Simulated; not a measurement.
# The crystal structure of NaZnF₃

NaZnF₃ in the orthorhombic space group Pnma, a = 5.595 Å, b = 7.756 Å and c = 5.400 Å. The picture shows the structure after relaxing cell and atoms with PBEsol.

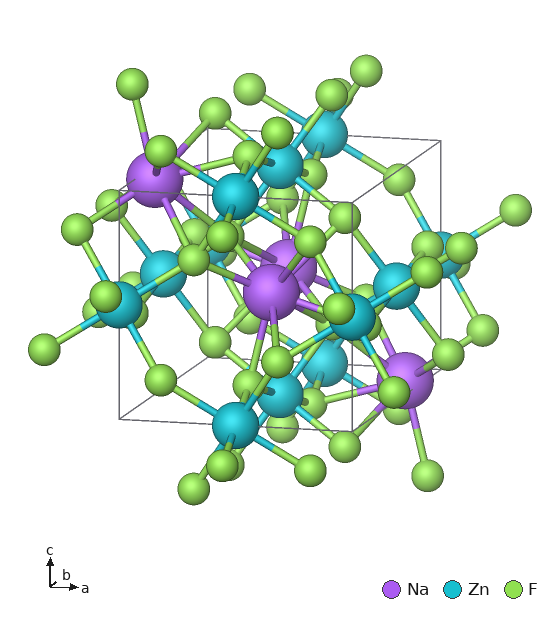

The frame is the conventional cell. Atoms beyond the cell are drawn where they complete the neighbours of those inside.

Each Na has eight F neighbours, 2.28–2.75 Å away. Each Zn has six F neighbours, 2.03 Å away, at the corners of an octahedron. The ZnF₆ octahedra share corners with one another. Taken together, the bonds run through the whole crystal in three dimensions.

With 4 formula units in a cell of 234.3 Å³ the density is 4.12 g/cm³. Whether NaZnF₃ takes this structure at room conditions isn't tested here.

Cost of the run (cell relaxation, PBEsol, NaZnF3, 20 atoms, k-mesh 5×4×5, cutoff 420 eV): 65 s of wall time on 4 threads of Arm Neoverse V2, shared host.
